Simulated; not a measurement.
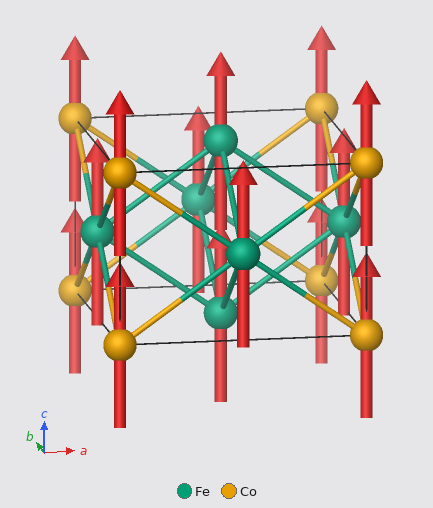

The image is a ball-and-stick drawing of a crystal, viewed slightly off an axis. Lines trace the edges of the simulation cell. Arrows are the site magnetic moments above 0.25 μB; longer means larger, and red and blue are up and down (without spin-orbit coupling the axis itself is arbitrary).

This is the state reached for Fe₃Co. Results below were computed with DFT LDA, scalar-relativistic, plane waves, PAW; the settings were plane waves up to 420 eV, k-point mesh 12×12×16, Gaussian smearing of 0.2 eV, collinear spins.

Q: Characterise the magnetic order.

A: Ferromagnetic (within this cell). Site moments: 3 Fe +2.1 to +2.4 μB and 1 Co +1.7 μB. The net spin moment of the whole cell is 8.6 μB.

It goes back to a structure listed in the Materials Project. What is shown is the relaxed result from the program, DFT LDA, scalar-relativistic, plane waves, PAW.

Cost: the LDA cell relaxation behind this (4 atoms in its input) took 7.4 min of wall time on 2 threads of Intel Xeon at 2.5 GHz (Skylake/Cascade Lake), with a peak memory of 0.98 GiB. The host was shared, so the time is rough. The program was a development build.
